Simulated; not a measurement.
# ZrSeS: simulated valence spectra at two photon energies

ZrSeS in the trigonal space group P3m1; a = 3.750 Å and c = 6.235 Å. Computed with LDA (a plane-wave cutoff of 420 eV and 12 × 12 × 6 k-points). Each shell's density of states is weighted with its atomic cross section and broadened (Gaussian of 0.1 eV, Lorentzian of 0.05 eV growing by 0.08 eV per eV of depth).

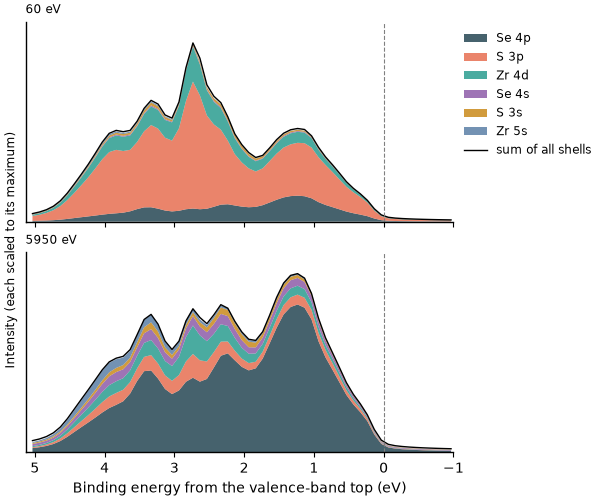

At 60 eV the plotted intensity is mainly S 3p (65 %) with Zr 4d (16 %) and Se 4p (16 %). At 5950 eV the plotted intensity is mainly Se 4p (67 %). The share of Se 4p grows the most on going to the higher photon energy. Between 60 and 5950 eV the cross section per electron falls by a factor of 73000 for S 3p and of 2400 for Se 4p. Other strong lines lie outside the plot: a mix of S 3s and Se 4s at 11.8 eV and Zr 4p at 27.2 eV.

The levels are Kohn–Sham ones, so measured peaks can lie elsewhere, and satellites and background are missing. The run says nothing on whether this crystal structure is the stable one.

Measured cost: 9.9 s on 4 threads of Arm Neoverse V2, shared host (SCF, fields at the nuclei and DOS, LDA, ZrSeS, 3 atoms, k-mesh 12×12×6, cutoff 420 eV, dense mesh 12×12×6).
